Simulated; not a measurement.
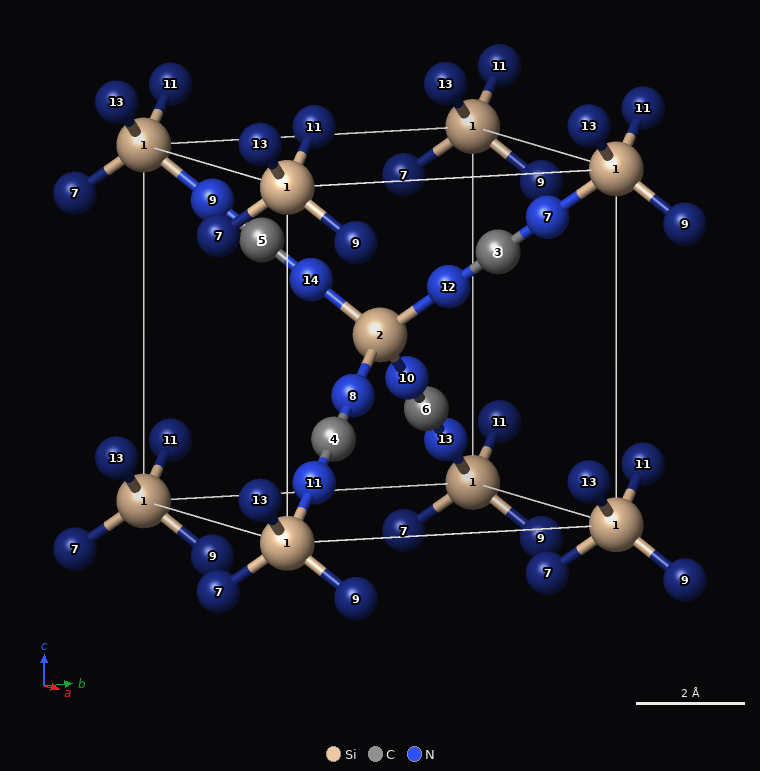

Fig. 1: The structure (ball-and-stick view of the cell of the calculation, seen slightly off an axis; neighbours outside the cell are drawn fainter; atoms are numbered from 1 in the order of the input). Near neighbours in the crystal (not all of them lie inside the picture): Si has 4 N at 1.68 Å; C has 2 N at 1.21 Å; N has 1 C at 1.21 Å and 1 Si at 1.68 Å.

SiC$_{2}$N$_{4}$: single-point calculation

System: SiC$_{2}$N$_{4}$ (14 atoms in the cell).
Method: DFT, PBEsol, plane waves, PAW, no spin polarisation.

The structure derives from an entry of the Crystallography Open Database. Figures and captions count atoms from 1; the log counts them from 0 in places.

Input file
```yaml
crystal:
  lattice:
    - [6.6683358952, 0.0, 0.0]
    - [0.0, 6.6683358952, 0.0]
    - [0.0, 0.0, 6.6683358952]
  atoms:
    - { symbol: Si, position: [0.0, 0.0, 0.0] }
    - { symbol: Si, position: [0.5, 0.5, 0.5] }
    - { symbol: C, position: [0.75, 0.75, 0.75] }
    - { symbol: C, position: [0.75, 0.25, 0.25] }
    - { symbol: C, position: [0.25, 0.25, 0.75] }
    - { symbol: C, position: [0.25, 0.75, 0.25] }
    - { symbol: "N", position: [0.8544825764, 0.8544825764, 0.8544825764] }
    - { symbol: "N", position: [0.6455174236, 0.3544825764, 0.3544825764] }
    - { symbol: "N", position: [0.1455174236, 0.1455174236, 0.8544825764] }
    - { symbol: "N", position: [0.3544825764, 0.6455174236, 0.3544825764] }
    - { symbol: "N", position: [0.8544825764, 0.1455174236, 0.1455174236] }
    - { symbol: "N", position: [0.6455174236, 0.6455174236, 0.6455174236] }
    - { symbol: "N", position: [0.1455174236, 0.8544825764, 0.1455174236] }
    - { symbol: "N", position: [0.3544825764, 0.3544825764, 0.6455174236] }
basis:
  ecutwfc: 420
kpoints:
  mp_grid: { grid: [4, 4, 4] }
hamiltonian:
  xc: pbesol
scf:
  occupations: { method: gaussian, width: 0.02 }
  convergence: { dr2_threshold: 1.0e-11 }
  initial_density: { chi_scale: 0.1 }
output:
  forces: true
  eigenvalues: true
  stress: true
```

Hardware: 4 threads of Arm Neoverse V1, 24 GiB of memory available, shared host.

Launch command:
```bash
dft run input.yaml --threads 4 --pin off --max-ram 9216MiB --backend cpu --events-out ev --progress --plain --runs-dir out
```

What the program printed
```
Engine: dft, aarch64-unknown-linux-gnu
Pseudopotentials: kind: paw
Pseudopotential: Si, paw, valence charge 4, recommended cutoff 420 eV (normal), Si.paw
Pseudopotential: C, paw, valence charge 4, recommended cutoff 420 eV (normal), C.paw
Pseudopotential: N, paw, valence charge 5, recommended cutoff 420 eV (normal), N.paw
Functional definition: PBEsol
  exchange = pbesol_x
  correlation = pbesol_c
Crystal: 14 atoms, lattice volume = 296.519 Å³
Basis set: ecut = 420 eV, 5743 PW (Γ), exchange–correlation on 90×90×90 points (8 copies of the dense FFT grid, shifted against one another)
Bands: 46, of which v1, the nominal top of the filled ones, is band 32 counted from 1 (31 counted from 0)
Symmetry: 48 space group operations
Space group: Pn-3m (ITA 224), of the structure as read, at distance tolerance 6.7e-5 Å
k-points: 10 of 64
Non-local potential: Si, projectors of the file, l = 0: 2, l = 1: 2, l = 2: 2
Non-local potential: C, projectors of the file, l = 0: 2, l = 1: 2, l = 2: 1
Non-local potential: N, projectors of the file, l = 0: 2, l = 1: 2, l = 2: 1
PAW form: soft (Blöchl's): semilocal exchange-correlation on the pseudo side does not see the compensation charge
PAW frozen core: Si, regenerated for the run's functional, and the local potential with it (the file was generated under x = pbe(κ = 0.804, μ = 0.2195149727645171), c = pbe(β = 0.06672455060314922))
PAW frozen core: C, regenerated for the run's functional, and the local potential with it (the file was generated under x = pbe(κ = 0.804, μ = 0.2195149727645171), c = pbe(β = 0.06672455060314922))
PAW frozen core: N, regenerated for the run's functional, and the local potential with it (the file was generated under x = pbe(κ = 0.804, μ = 0.2195149727645171), c = pbe(β = 0.06672455060314922))
PAW one-centre angular grid: Si, 110 points (default); XC on 64 Gauss nodes
PAW one-centre angular grid: C, 110 points (default); XC on 64 Gauss nodes
PAW one-centre angular grid: N, 110 points (default); XC on 64 Gauss nodes
Initial density: superposition of atomic densities (chi_scale 0.1, normalization cell, long waves kept (reshape's long-wave potential 0.01 eV rms))
Initial wavefunctions: pseudopotential atomic-orbital guess
Functional: x = pbesol(κ = 0.804, μ = 0.12345679012345678), c = pbesol(β = 0.046)
SCF iter   1: F=—  HF=-5270.962434 eV  |F-HF|=—  |Δ(HF+E_count)|=         —  Δρ=1.04e-1  dr2=3.10e1  ethr=3.10e-3  ⟨swp⟩=6.6  Hψ=2233  notcnv=0  defer=8
preconditioner: auto → Resta (q_TF=auto, 2.113 Å⁻¹)  ε∞=2.2  [insulator: Δε(μ)=5.567 eV  Ē_g=15.502 eV  σ=0.020 eV  W_gap=1.00  n_scr=56 (ndim 8)  ℏωp=17.3 eV  f_vac=0.304  D(μ)=0.00/eV (n_scr^D=0)  ε∞_Penn≈2.2]
SCF iter   2: F=—  HF=-5261.296824 eV  |F-HF|=—  |Δ(HF+E_count)|=    9.67e0  Δρ=3.99e-2  dr2=3.12e0  ethr=3.10e-3  ⟨swp⟩=3.1  Hψ=1207  notcnv=0  defer=86
SCF iter   3: F=—  HF=-5260.533499 eV  |F-HF|=—  |Δ(HF+E_count)|=   7.63e-1  Δρ=1.57e-2  dr2=6.32e-1  ethr=3.10e-3  ⟨swp⟩=2.1  Hψ=773  notcnv=0  defer=28
automatic band count: iteration 3 solves 40 bands in place of 46: the levels show a gap, and the empty bands left out lie too high to hold charge; the band table lists the bands solved (type scf.n_extra_bands for more)
SCF iter   4: F=—  HF=-5260.389590 eV  |F-HF|=—  |Δ(HF+E_count)|=   1.44e-1  Δρ=4.65e-3  dr2=5.16e-2  ethr=9.87e-4  ⟨swp⟩=2.7  Hψ=740  notcnv=0  defer=31
SCF iter   5: F=—  HF=-5260.396459 eV  |F-HF|=—  |Δ(HF+E_count)|=   6.87e-3  Δρ=1.03e-3  dr2=4.15e-3  ethr=8.06e-5  ⟨swp⟩=2.0  Hψ=763  notcnv=0  defer=21
automatic band count: iteration 5 solves 39 bands in place of 40: the levels show a gap, and the empty bands left out lie too high to hold charge; the band table lists the bands solved (type scf.n_extra_bands for more)
SCF iter   6: F=—  HF=-5260.400743 eV  |F-HF|=—  |Δ(HF+E_count)|=   4.28e-3  Δρ=1.66e-4  dr2=8.15e-5  ethr=6.48e-6  ⟨swp⟩=2.0  Hψ=576  notcnv=0  defer=21
SCF iter   7: F=—  HF=-5260.400831 eV  |F-HF|=—  |Δ(HF+E_count)|=   8.77e-5  Δρ=3.66e-5  dr2=2.32e-6  ethr=1.27e-7  ⟨swp⟩=2.0  Hψ=700  notcnv=0  defer=21
SCF iter   8: F=—  HF=-5260.400757 eV  |F-HF|=—  |Δ(HF+E_count)|=   7.41e-5  Δρ=3.17e-6  dr2=2.43e-8  ethr=3.62e-9  ⟨swp⟩=2.0  Hψ=676  notcnv=0  defer=21
SCF iter   9: F=—  HF=-5260.400757 eV  |F-HF|=—  |Δ(HF+E_count)|=   6.74e-8  Δρ=5.62e-7  dr2=6.23e-10  ethr=3.80e-11  ⟨swp⟩=2.2  Hψ=670  notcnv=0  defer=21
SCF iter  10: F=—  HF=-5260.400757 eV  |F-HF|=—  |Δ(HF+E_count)|=   1.00e-9  Δρ=1.01e-7  dr2=1.90e-11  ethr=1.00e-12  ⟨swp⟩=2.0  Hψ=657  notcnv=0  defer=21
SCF iter  11: F=-5260.400757 eV  HF=-5260.400757 eV  |F-HF|=1.82e-12  |Δ(HF+E_count)|=  5.46e-12  Δρ=6.91e-9  dr2=1.46e-13  ethr=1.00e-12  ⟨swp⟩=15.6  Hψ=2428  notcnv=0
SCF 1 converged in 11 iterations: F = -5260.400757 eV  dr2 = 1.46e-13
  greatest PAW one-centre occupation: 0.799 electrons in one spin orbital (limit 2), on the N atom at site 13 (counted from 0), in its partial waves of l = 0
```

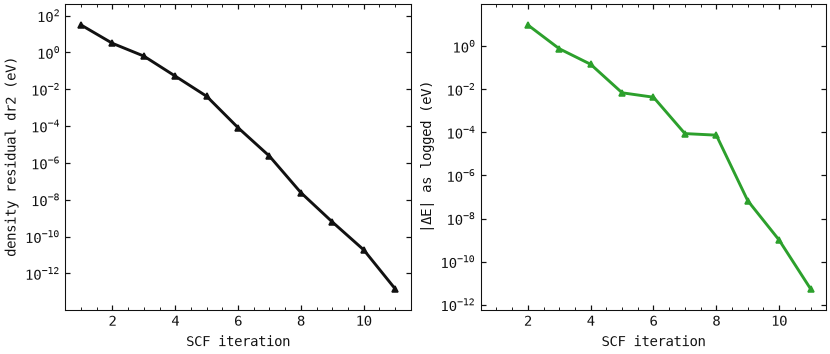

Fig. 2: Convergence of the self-consistent field: density residual dr2 and size of the energy change against the SCF iteration. The residual falls at every step.

```
SCF converged after 11 iterations
Free energy (F): -5260.400757 eV
Harris-Foulkes:  -5260.400757 eV  (|F-HF|=1.82e-12)
Internal energy: -5260.400757 eV  (E = F + TS)
E sigma→0 (E₀):  -5260.400757 eV
Fermi energy:    1.268016 eV
--- Per-component energies (eV) ---
  E_band       = -554.790892
  E_kinetic    = 1500.871720
  E_local      = -5000.598781  (includes V_loc(G=0)·N_el)
  E_nonlocal   = 531.445443
  E_hartree    = 1764.593694
  E_xc         = -762.613319
  E_vxc        = -919.932481  (∫ρ·V_xc dr)
  E_paw        = -2368.088892  (= ΣΔE_a)
  E_vpaw       = -195.765038  (= ΣTr[D̂ρ^β])
  E_aug_tail   = 0.000847  (compensation charges beyond the density's cutoff)
  E_ewald      = -926.383783
  E_core_change = 0.372314  (= ΣΔE_core)
  E_smearing   = -0.000000  (= −TS)
  E_closure    = -0.000000  (closes the sum)
  Σ components = -5260.400757   (vs F -5260.400757, Δ=0.00e0)
--- Forces (eV/Å), atoms counted from 1 ---
  atom   1  Si    -0.00000000     0.00000000     0.00000000
  atom   2  Si    -0.00000000     0.00000000    -0.00000000
  atom   3  C     -0.00000000    -0.00000000     0.00000000
  atom   4  C      0.00000000    -0.00000000    -0.00000000
  atom   5  C      0.00000000     0.00000000    -0.00000000
  atom   6  C      0.00000000    -0.00000000     0.00000000
  atom   7  N     -0.00082128    -0.00082128    -0.00082128
  atom   8  N      0.00082128    -0.00082128    -0.00082128
  atom   9  N      0.00082128     0.00082128    -0.00082128
  atom  10  N     -0.00082128     0.00082128    -0.00082128
  atom  11  N     -0.00082128     0.00082128     0.00082128
  atom  12  N      0.00082128     0.00082128     0.00082128
  atom  13  N      0.00082128    -0.00082128     0.00082128
  atom  14  N     -0.00082128    -0.00082128     0.00082128
  max |Σ_I F_I| component: 9.65e-18 eV/Å
--- Stress (GPa, compression-positive) ---
        0.009695       0.000000       0.000000
        0.000000       0.009695       0.000000
        0.000000       0.000000       0.009695
  P = ⅓ Tr σ = 0.0097 GPa (0.097 kbar)
--- Band table (eV; the first three rows and the last of 10) ---
  k-point 0: bands = ["-19.0872", "-18.6780", "-18.6780", "-18.6780", "-17.6729", "-16.9021", "-16.9021", "-16.9021", "-12.5013", "-11.3447", "-9.0760", "-9.0760", "-9.0760", "-8.1825", "-8.1825", "-8.1825", "-5.7253", "-5.7253", "-5.4247", "-5.4247", "-5.4247", "-5.1034", "-5.1034", "-5.1034", "-2.5732", "-2.5732", "-2.5732", "-2.3753", "-2.3753", "-0.8457", "-0.8457", "-0.8457", "3.5387", "3.5387", "3.5387", "3.7538", "4.5543", "4.5543", "6.6356"]
  k-point 1: bands = ["-19.0435", "-18.7643", "-18.6779", "-18.6779", "-17.5403", "-17.0067", "-16.9023", "-16.9023", "-12.3521", "-11.5508", "-9.0865", "-9.0865", "-8.8997", "-8.2826", "-8.1632", "-8.1632", "-5.6917", "-5.6529", "-5.4799", "-5.4197", "-5.4197", "-5.2207", "-5.1591", "-5.1591", "-2.5315", "-2.3897", "-2.3853", "-2.3853", "-2.1514", "-1.0869", "-1.0554", "-1.0554", "3.5876", "3.7970", "3.7970", "4.0867", "4.3198", "4.8692", "5.9547"]
  k-point 2: bands = ["-18.9222", "-18.9222", "-18.6778", "-18.6778", "-17.2623", "-17.2623", "-16.9023", "-16.9023", "-11.9761", "-11.9761", "-9.0966", "-9.0966", "-8.5568", "-8.5568", "-8.1437", "-8.1437", "-5.5965", "-5.5965", "-5.4577", "-5.4577", "-5.4115", "-5.4115", "-5.2151", "-5.2151", "-2.4468", "-2.4468", "-2.1262", "-2.1262", "-1.6274", "-1.6274", "-1.3345", "-1.3345", "3.8818", "3.8818", "4.1341", "4.1341", "4.8777", "4.8777", "5.5991"]
  k-point 9: bands = ["-19.0738", "-18.6824", "-18.6824", "-18.6824", "-17.6765", "-16.9019", "-16.9019", "-16.9019", "-12.4992", "-11.3471", "-9.0734", "-9.0734", "-9.0734", "-8.1968", "-8.1968", "-8.1968", "-5.5724", "-5.5724", "-5.5704", "-5.5704", "-5.5704", "-5.0580", "-5.0580", "-5.0580", "-2.4953", "-2.4953", "-2.4953", "-2.3907", "-2.3907", "-0.8666", "-0.8666", "-0.8666", "3.4357", "3.4357", "3.4357", "4.5671", "4.5671", "5.9713", "5.9713"]
```

Key numbers

```json
{"quantity": "outcome", "value": "converged"}
{"quantity": "space group (tolerance 0.01 Å)", "value": "Pn-3m (224)"}
{"quantity": "electrons treated", "value": "64"}
{"quantity": "free energy", "value": "−5260.4008 eV"}
{"quantity": "Fermi energy", "value": "1.268 eV"}
{"quantity": "gap on the k-point mesh", "value": "4.23 eV"}
{"quantity": "pressure", "value": "0.01 GPa"}
{"quantity": "largest force (length of the vector)", "value": "0.001 eV/Å"}
{"quantity": "wall time", "value": "3 s (CPU time 11 s)"}
{"quantity": "peak memory", "value": "0.67 GiB"}
```

Settings chosen away from the usual ones: scf.convergence.dr2_threshold set to 1e-11; scf.initial_density.chi_scale set to 0.1.
